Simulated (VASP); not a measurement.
# Bands of FeNi₃ along high-symmetry lines by spin

Awaruite (FeNi₃), cubic, space group Pm3̄m (No. 221), a = 3.504 Å. A PBE calculation by VASP (6 × 6 × 6 k-points). The cell of 4 atoms carries a moment of 4.88 μB. Zero is the Fermi level, the same for both spins.

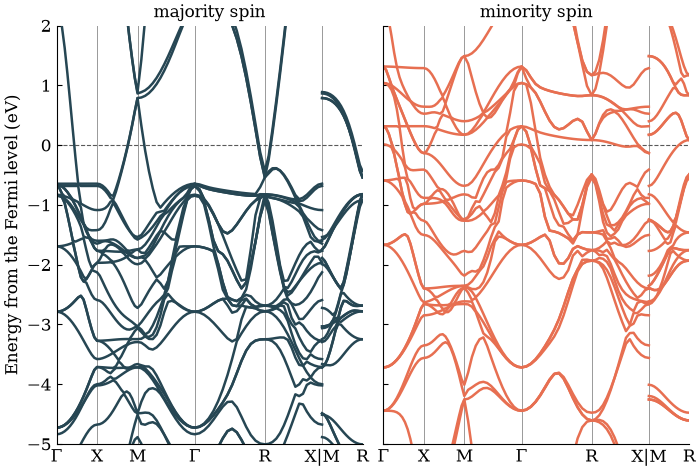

Four majority bands cross the Fermi level. Six minority bands cross the Fermi level. The bands are those of this one magnetic state; whether another order of the moments lies lower isn't tested here.

The run (VASP, SCF and bands, PBE+D3(BJ), spin-polarised, FeNi3, 4 atoms, k-mesh 6×6×6, cutoff 400 eV) took 16 s on 8 MPI ranks of AMD EPYC 9R45 (Zen 5), shared host.
